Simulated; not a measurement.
# How much light MoS₂ reflects

MoS₂, hexagonal, space group P6₃/mmc (No. 194), a = 3.169 Å and c = 12.324 Å. The response was computed with r²SCAN, from independent transitions between the bands, on a mesh of 9 × 9 × 2 k-points, with Gaussian lines of 0.25 eV full width. The curve follows from the dielectric function for the field along the optic axis.

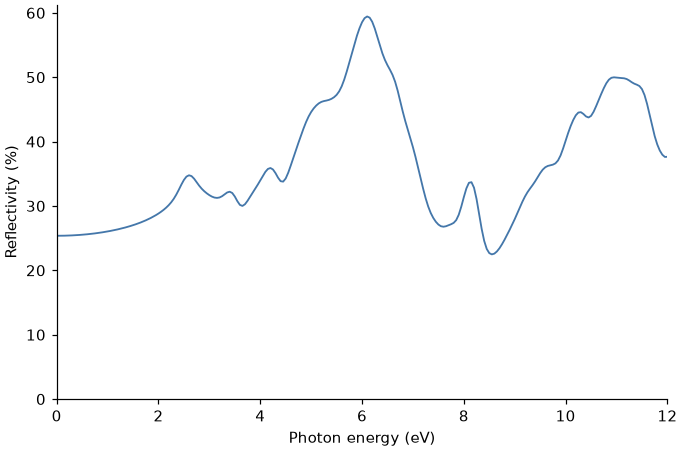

At normal incidence a surface in air reflects 26.0 % of light of 1.0 eV. In the range shown reflectivity peaks at 6.1 eV with 59 %.

Small bumps, above all near the onset, can be left over from the k-mesh. Local fields are left out. The smallest gap of all, 1.08 eV on the mesh, is indirect; the weak absorption that sets in there needs phonons and is missing here. r²SCAN as a rule gives too small gaps, so direct absorption probably starts at a higher energy in the real crystal.

Run time: 70 s on 4 threads of Arm Neoverse V2, shared host (SCF and optical response, r2SCAN, MoS2, 6 atoms, k-mesh 8×8×2, cutoff 500 eV, dense mesh 9×9×2).
